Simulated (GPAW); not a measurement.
# Monolayer T-HfTe2: surface electronic structure, part 3 of 3

How far below the vacuum do the levels of monolayer T-HfTe2 lie, and where along the normal do they sit? Spin–orbit coupling is left out of the bands unless a step names it.

What experiments report for this system:
- Band energy, lower Te 5p valence band against Fermi level: -0.57 eV (ARPES; single layer grown by MBE on HOPG; 10 K; Measured in the low-temperature CDW state, relative to the Fermi level rather than the valence band top; passing remark). “Observation of possible excitonic charge density waves and metal-insulator transitions in atomically thin semimetals”, 2024, arxiv:2401.13886.

GPAW 26.7.0; DFT, LDA, PAW datasets of GPAW, plane waves, scalar-relativistic.

So far, work function, upper face (eV): step 3 (relaxing the atoms) 4.97.

## 4. Bands by layer

The main run: bands along the zone's path, the DOS and the planar potential.

The input, run.py:

```python
import json
import numpy as np
from ase import Atoms
from ase.parallel import paropen
from gpaw import GPAW, PW, FermiDirac, Mixer, MixerDif, setup_paths

atoms = Atoms(['Te', 'Hf', 'Te'],
              cell=[[3.825947, -1e-06, 0.0], [-1.912974, 3.313367, 0.0], [0.0, 0.0, 18.478216]],
              scaled_positions=[[0.333334, 0.666667, 0.596079], [0.0, 0.0, 0.5], [0.666666, 0.333333, 0.403921]],
              pbc=(True, True, True))
params = dict(mode=PW(420),
              xc='LDA',
              kpts={'size': (12, 12, 1), 'gamma': True},
              occupations=FermiDirac(0.05),
              nbands=-8,
              maxiter=200,
              txt='gs.txt',
              mixer=Mixer(0.05, 8, 80))
atoms.calc = calc = GPAW(**params)
atoms.get_potential_energy()
ef = calc.get_fermi_level()
nk, ns = len(calc.get_ibz_k_points()), calc.get_number_of_spins()
out = dict(free=atoms.get_potential_energy(force_consistent=True), ef=ef, nel=calc.get_number_of_electrons(), cell=atoms.cell[:], frac=atoms.get_scaled_positions(wrap=False),
           eig=[[calc.get_eigenvalues(k, s) for k in range(nk)] for s in range(ns)], forces=atoms.get_forces(apply_constraint=False))
out['v'] = calc.get_electrostatic_potential().mean(axis=(0, 1))
out['site_potential'] = calc.get_atomic_electrostatic_potentials()
dos = calc.dos(shift_fermi_level=False)
e = ef + np.arange(-30, 12, 0.05)
out['e'], out['dos'] = e - ef, dos.raw_dos(e, width=0.15)
kpts = [[0.333333, 0.333333, 0.0], [0.316667, 0.316667, 0.0], [0.3, 0.3, 0.0], [0.283333, 0.283333, 0.0], ..., [0.35, 0.3, 0.0]]  # list cut here
bands = calc.fixed_density(kpts=kpts, symmetry='off', txt='bands.txt', convergence={'bands': -2})
out['band_e'] = [[bands.get_eigenvalues(k, s) for k in range(len(kpts))] for s in range(ns)]
bands.write('bands.gpw', mode='all')
with paropen('out.json', 'w') as f:
    json.dump(out, f, default=lambda a: a.tolist())
```

Launch:

```
> OMP_NUM_THREADS=1 mpirun -n 4 gpaw python run.py > run.log
```

Numbers of over 12 decimals in the logs are rounded to 6 here.

What it wrote:

```text
__  _  _
 | _ |_)|_||  |
 |__||  | ||/\| - 26.7.0

units:  Angstrom and eV
cores:  4
OpenMP: True

Versions:

Paths:

Git-hashes:

OMP_NUM_THREADS: 1

Environment variables:
  GPAW_CPUPY:          False
  GPAW_DEBUG:          False
  GPAW_MPI_BACKEND:    cgpaw
  GPAW_MPI_OPTIONS:    None
  GPAW_NO_C_EXTENSION: False
  GPAW_NO_GPU_MPI:     False
  GPAW_TRACE:          False
  GPAW_USE_GPUS:       False

Input parameters:
  mode=PW(ecut=420.0),
  kpts=MonkhorstPack(size=(12, 12, 1), gamma=True),
  maxiter=200,
  mixer=Pulay(name='pulay', nmaxold=8, beta=0.05, weight=80, sigma=0.015, g_ss=None),
  nbands=-8,
  occupations=Occupations(name='fermi-dirac', width=0.05, fixmagmom=False),
  xc=XC(name='LDA')

Diagonalizing LCAO Hamiltonian
Converting LCAO to pw mode

         Te

       Hf

             Te

Atoms  # Å, Bohr magnetons
|   | symbol |        x |        y |         z |    initial magnetic moments |
|---|--------|----------|----------|-----------|-----------------------------|
| 0 |     Te | 0.000002 | 2.208912 | 11.014477 | ( 0.0000,  0.0000,  0.0000) |
| 1 |     Hf | 0.000000 | 0.000000 |  9.239108 | ( 0.0000,  0.0000,  0.0000) |
| 2 |     Te | 1.912971 | 1.104454 |  7.463739 | ( 0.0000,  0.0000,  0.0000) |

Unit cell  # Å
| periodic |         x |         y |         z |   lengths |     angles |
|----------|-----------|-----------|-----------|-----------|------------|
|      yes |  3.825947 | -0.000001 |  0.000000 |  3.825947 |  90.000000 |
|      yes | -1.912974 |  3.313367 |  0.000000 |  3.825947 |  90.000000 |
|      yes |  0.000000 |  0.000000 | 18.478216 | 18.478216 | 120.000024 |

Number of symmetries: 2
Symmetry operations  # r_c * U_cc + t_c -> r_c
|   | kind |            matrix            |
|---|------|------------------------------|
| 0 |  E   |  1, 0, 0,  0, 1, 0,  0, 0, 1 |
| 1 |  i   | -1, 0, 0,  0,-1, 0,  0, 0,-1 |

BZ-sampling:
  Number of BZ points: 144
  Number of IBZ points: 74

  Monkhorst-Pack size: [12, 12, 1]
  Monkhorst-Pack shift: [0.041667, 0.041667, 0.0]

K-points  # in reciprocal-cell coordinates
|     |                                coordinates |     weight |
|-----|--------------------------------------------|------------|
|   0 | ( -0.00000000,  -0.00000000,   0.00000000) | 0.00694444 |
|   1 | ( -0.00000000,   0.08333333,   0.00000000) | 0.01388889 |
|   2 | ( -0.00000000,   0.16666667,   0.00000000) | 0.01388889 |
|   3 | ( -0.00000000,   0.25000000,   0.00000000) | 0.01388889 |
|   4 | ( -0.00000000,   0.33333333,   0.00000000) | 0.01388889 |
|   5 | ( -0.00000000,   0.41666667,   0.00000000) | 0.01388889 |
|   6 | ( -0.00000000,   0.50000000,   0.00000000) | 0.00694444 |
|   7 | (  0.08333333,  -0.41666667,   0.00000000) | 0.01388889 |
|   8 | (  0.08333333,  -0.33333333,   0.00000000) | 0.01388889 |
|   9 | (  0.08333333,  -0.25000000,   0.00000000) | 0.01388889 |
| ... |                                            |            |
|  73 | (  0.50000000,   0.50000000,   0.00000000) | 0.00694444 |

Plane wave coefficients: 4619
Cutoff: 420.0 eV

Spin-components: 1 (collinear spins)
Bands:           20
Projectors:      16
Spin-degeneracy: 2
Datatype:        complex128

  Storage: CPU
  Wave functions: 109_141_120 bytes (27_285_280 per core)
  Projectors: 125_512_288 bytes (31_378_072 per core)

Parallelization:
  kpt:    4
  domain: 1
  band:   1

Density:
  Valence electrons: 24.0
  Components: 1
  Grid points: [20 20 90]
  Charge: 0.0  # |e|

Potential:
  Grid points: [20 20 90]

species:
  Te:
    name:    Tellurium
    Z:       52.0
    valence: 6
    core:    46
    charge:  0.0  # [|e|]
    file:    Te.LDA.gz
    compensation charges:
      type: gauss
      rc: 0.36  # [Å]
      lmax: 2
    cutoffs:
      filter: 2.09  # [Å]
      core: 3.17  # [Å]
    projectors
    | kind |    occ | energy [eV] | rcut [Å] |
    |------|--------|-------------|----------|
    |   5s |  2.000 |     -15.337 |    1.180 |
    |   5p |  4.000 |      -6.113 |    1.196 |
    |    s |        |      11.875 |    1.180 |
    |    p |        |      21.098 |    1.196 |
    |    d |        |       0.000 |    1.238 |

    Using partial waves for Te as LCAO basis

  Hf:
    name:    Hafnium
    Z:       72.0
    valence: 12
    core:    60
    charge:  0.0  # [|e|]
    file:    Hf.LDA.gz
    compensation charges:
      type: gauss
      rc: 0.41  # [Å]
      lmax: 2
    cutoffs:
      filter: 2.36  # [Å]
      core: 4.02  # [Å]
    projectors
    | kind |    occ | energy [eV] | rcut [Å] |
    |------|--------|-------------|----------|
    |   5s |  2.000 |     -66.988 |    1.397 |
    |   6s |  2.000 |      -5.250 |    1.397 |
    |   5p |  6.000 |     -35.740 |    1.307 |
    |   6p |  0.000 |      -1.470 |    1.307 |
    |   5d |  2.000 |      -2.880 |    1.334 |
    |    d |        |      24.331 |    1.334 |

    Using partial waves for Hf as LCAO basis

Reference energy: -778916.320775  # eV

eigensolver:
  PPCG
  Converge bands: occupied
  niter=2

density mixing:
  Pulay-Mixer
  Linear mixing parameters: 0.05
  Old densities: 8
  Fourier metric: weight=80, sigma=0.015

occupation numbers:
  Fermi-Dirac:
    width: 0.0500  # eV

poisson solver:
  ecut: 3360.0  # eV

xc functional:
  name: None

Initialization done in: 2.793 s

convergence criteria:
- Maximum [total energy] change in last 3 cyles: 0.0005 eV / valence electron
- Maximum integral of absolute [dens]ity change: 0.0001 electrons / valence electron
- Maximum integral of absolute [eigenst]ate change: 4e-08 eV^2 / valence electron
maximum number of iterations: 200

SCF iterations
|iter     |     time |      energy | eigst |  dens |
|---------|----------|-------------|-------|-------|
|iter:   1|       0s |  -18.532352 | -0.13 |       |
|iter:   2|       2s |  -18.499362 | -1.87 | -1.18 |
|iter:   3|       4s |  -18.323564 | -1.64 | -1.22 |
|iter:   4|       6s |  -18.315938 | -2.47 | -1.49 |
|iter:   5|       7s |  -18.312642c| -3.45 | -1.65 |
|iter:   6|       9s |  -18.319396c| -2.91 | -1.79 |
|iter:   7|      11s |  -18.312493c| -3.38 | -2.10 |
|iter:   8|      12s |  -18.311636c| -4.17 | -2.47 |
|iter:   9|      14s |  -18.311191c| -4.38 | -2.69 |
|iter:  10|      16s |  -18.311189c| -5.26 | -3.58 |
|iter:  11|      17s |  -18.311188c| -5.71 | -3.71 |
|iter:  12|      19s |  -18.311188c| -6.30 | -4.45c|
|iter:  13|      20s |  -18.311188c| -6.79 | -4.52c|
|iter:  14|      22s |  -18.311188c| -7.23 | -5.11c|
|iter:  15|      23s |  -18.311188c| -7.59c| -5.47c|

Converged in 15 steps
SCF loop duration: 23.911 s (1.594 s/step)
Energy contributions relative to reference atoms: (reference = -778916.320775)

Energy contributions:
  Kinetic:          31.469538
  Coulomb:         -31.237846
  Zero:             -0.224547
  External:          0.000000
  Xc:              -18.315452
  Entropy:          -0.005761
  Spinorbit:         0.000000
  ----------------------------
  Free energy:     -18.314068
  Extrapolated:    -18.311188

dipole moment: (-6.957578, -12.050876, -0.000609)  # |e|*Ang

Fermi level: -0.684
Eigenvalues  # (at kpt = [-0.000, -0.000, 0.000])
| band index |      eig [eV] | occ [0-2] |
|------------|---------------|-----------|
|          0 |       -63.083 |     2.000 |
|        ... |               |           |
|          2 |       -31.907 |     2.000 |
|          3 |       -31.907 |     2.000 |
|          4 |       -12.937 |     2.000 |
|          5 |       -11.880 |     2.000 |
|          6 |        -5.393 |     2.000 |
|          7 |        -2.571 |     2.000 |
|          8 |        -2.571 |     2.000 |
|          9 |        -2.257 |     2.000 |
|         10 |         0.032 |     0.000 |
|         11 |         0.032 |     0.000 |
|         12 |         0.244 |     0.000 |
|         13 |         0.356 |     0.000 |
|         14 |         0.356 |     0.000 |
|         15 |         3.366 |     0.000 |
|         16 |         3.832 |     0.000 |
|         17 |         3.832 |     0.000 |
|        ... |               |           |
|         19 |         4.474 |     0.000 |

No gap
No difference between direct/indirect transitions

Forces  # eV/Ang
|        x |        y |        z |
|----------|----------|----------|
| -0.00001 | -0.00000 | -0.01007 |  # Te   0
|  0.00000 |  0.00000 |  0.00000 |  # Hf   1
|  0.00001 |  0.00000 |  0.01007 |  # Te   2

Force computation time: 0.119  # s
```

Elapsed: 40 s, on 4 MPI ranks of Intel Xeon 6975P-C (Granite Rapids), shared host; 2.7 min of CPU time.

This step gave:

* Fermi energy: -0.6841 eV
* DOS at the Fermi level: 0.696 states/eV/cell

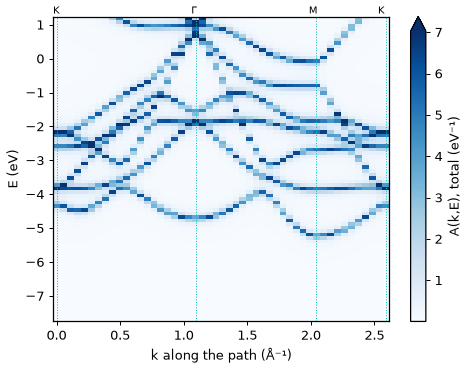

A(k,E), total over k along the path and E. Zero: Fermi level.

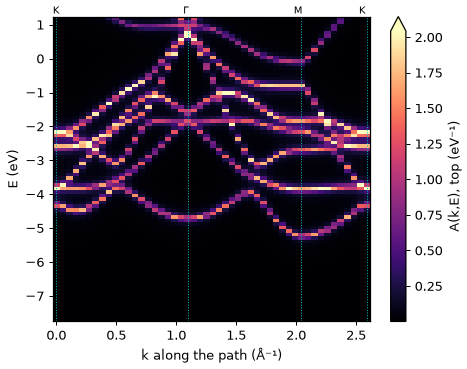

A(k,E), top over k along the path and E. Zero: Fermi level.

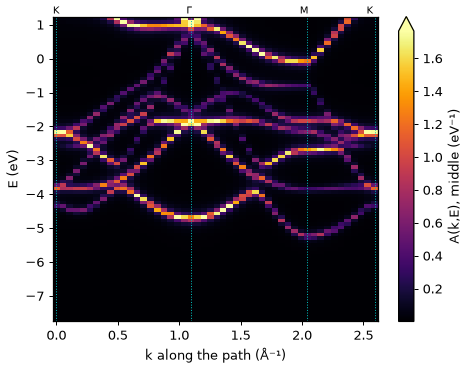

A(k,E), middle over k along the path and E. Zero: Fermi level.

Peaks of A(k,E) at the labelled points: for each region the eleven nearest the zero at most, each over 6 % of that point's highest, and the highest may be left out; weight and spread sum the levels within three half widths or 0.3 eV, so near peaks share levels. Peaks of the spectral function, the first 40 of 49 rows:

```csv
point,weight on,E (eV),A (1/eV),weight near the peak,rms spread of levels (eV)
K,total,-4.32,6.495,1,0
K,total,-3.8,12.81,2,0
K,total,-2.6,6.437,1,0
K,total,-2.2,12.81,2,0
K,top,-4.32,1.796,0.277,0
K,top,-3.8,3.386,0.528,0
K,top,-2.6,2.405,0.377,0
K,top,-2.2,3.507,0.546,0
K,middle,-4.32,0.497,0.075,0
K,middle,-3.8,1.602,0.251,0
K,middle,-2.2,2.865,0.451,0
Γ,total,-4.7,6.191,1,0
Γ,total,-1.88,12.69,2,0
Γ,total,-1.58,6.581,1,0
Γ,total,0.72,13.3,3,0.1
Γ,total,0.94,9.192,5,0.147
Γ,total,1.04,14.1,3,0.053
Γ,top,-4.7,1.565,0.253,0
Γ,top,-1.88,2.079,0.324,0
Γ,top,-1.58,1.934,0.301,0
Γ,top,0.72,4.538,0.911,0.089
Γ,top,0.92,1.648,1.032,0.122
Γ,top,1.04,1.097,0.328,0.054
Γ,middle,-4.7,2.113,0.341,0
Γ,middle,-1.88,3.972,0.632,0
Γ,middle,-1.58,0.611,0.081,0
Γ,middle,0.72,0.5,0.232,0.087
Γ,middle,1.04,5.519,1.018,0.043
M,total,-5.24,6.289,1,0
M,total,-3.86,6.386,1,0
M,total,-2.7,6.399,1,0
M,total,-2.14,6.417,1,0
M,total,-1.82,6.573,1,0
M,total,-0.82,6.411,1,0
M,total,-0.1,6.292,1,0
M,top,-5.24,1.617,0.257,0
M,top,-3.86,2.163,0.339,0
M,top,-2.7,1.635,0.255,0
M,top,-2.14,1.533,0.237,0
M,top,-1.82,1.922,0.294,0
```

From the Fermi level. Planar mean, electrostatic potential against z:

```csv
z (Å),"planar mean, electrostatic potential (eV)"
0,4.97
1,4.97
2,4.97
3,4.97
4,4.97
5,4.93
6,4.08
7,-7.59
8,-7.68
9,-13.1
10,-4.87
11,-16.7
12,1.57
13,4.78
14,4.96
15,4.97
16,4.97
17,4.97
18,4.97
```

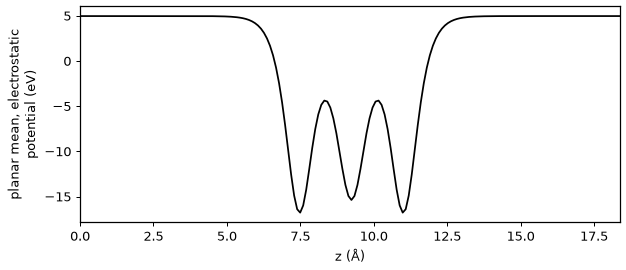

Planar mean, electrostatic potential, plotted against z.

The DOS has structure finer than the step of the table below, so its rows give means over 1 eV, whole bins alone (the curve runs from -13.6 to 4.25 eV). Peaks (eV: height): -10.7: 4.90, -3.8: 4.51, -2.2: 4.63, -1.9: 4.91, 2.2: 2.67, 2.8: 3.81, 3.6: 3.95.

DOS against E, zero at the Fermi level; means over each step:

```csv
E (eV),DOS (states/eV/cell)
-13,6.3e-4
-12,0.517
-11,3.05
-10,0.429
-9,0
-8,0
-7,0
-6,6.7e-4
-5,0.909
-4,2.46
-3,2.47
-2,3.84
-1,1.95
0,0.888
1,1.47
2,2.24
3,2.40
```

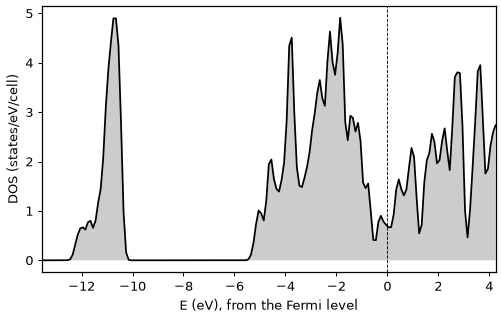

DOS against E.

Electrostatic potential energy averaged over the atom's compensation charge by atom:

```csv
atom,electrostatic potential energy averaged over the atom's compensation charge (eV)
Te1,-133
Hf2,-95
Te3,-133
```

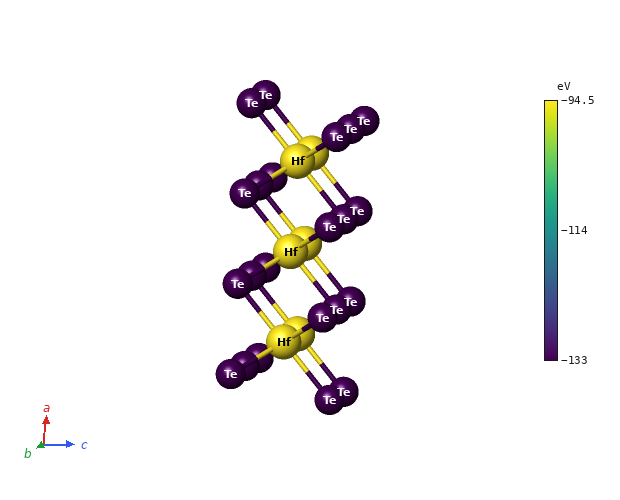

Atoms coloured by electrostatic potential energy averaged over the atom's compensation charge. 2×1×1 cells are drawn. Some periodic images of atoms are drawn too.

States with weight above 0.08 nearest the zero at K of the zone, within the window kept, -5.2 to 1.2 eV (levels that the program groups as degenerate share a row):

```csv
E (eV),"weight, total","weight, top","weight, middle"
-4.32,1.00,0.28,0.07
-3.80,2.00,0.53,0.25
-2.61,1.00,0.38,0.01
-2.20,2.00,0.55,0.45
```

States with weight above 0.08 nearest the zero at Γ of the zone, within the window kept, -5.2 to 1.2 eV (levels that the program groups as degenerate share a row):

```csv
E (eV),"weight, total","weight, top","weight, middle"
-4.71,1.00,0.25,0.34
-1.89,2.00,0.32,0.63
-1.57,1.00,0.30,0.08
0.72,2.00,0.70,0.05
0.93,1.00,0.21,0.18
1.04,2.00,0.12,0.83
```

States with weight above 0.08 nearest the zero at M of the zone, within the window kept, -5.2 to 1.2 eV (levels that the program groups as degenerate share a row):

```csv
E (eV),"weight, total","weight, top","weight, middle"
-5.23,1.00,0.26,0.13
-3.86,1.00,0.34,0.06
-2.71,1.00,0.26,0.27
-2.13,1.00,0.24,0.12
-1.82,1.00,0.29,0.18
-0.82,1.00,0.32,0.06
-0.09,1.00,0.17,0.26
```

The largest force component on a free atom is 0.010 eV/Å, so the atoms are at rest for these settings too.

## 5. Results

| Quantity | Value |
| --- | --- |
| work function | 4.97 eV |

The Fermi level of monolayer T-HfTe2 lies 4.97 eV below the vacuum. No difference from the measured values is worked out, since they weren't matched one to one with these outputs. Small or evenly spaced maxima in the DOS and spectra can be ripples of the k-mesh. Spin–orbit coupling is left out, which matters for the heavy atoms here.

[Logs are printed without paths, hosts, clocks, repeated set-up lines and the standing remarks that a program may print on its own settings, such as how far it seeks lower states.]

[Hosts, paths, dates, database ids (printed as entryN), source tags and the programs' standing remarks are cut or masked in the printed files.]

[Maps of the electrostatic potential energy from the unnamed code leave out the sawtooth potential of an applied field or a dipole correction, so their vacuum need not be flat; work functions include it.]
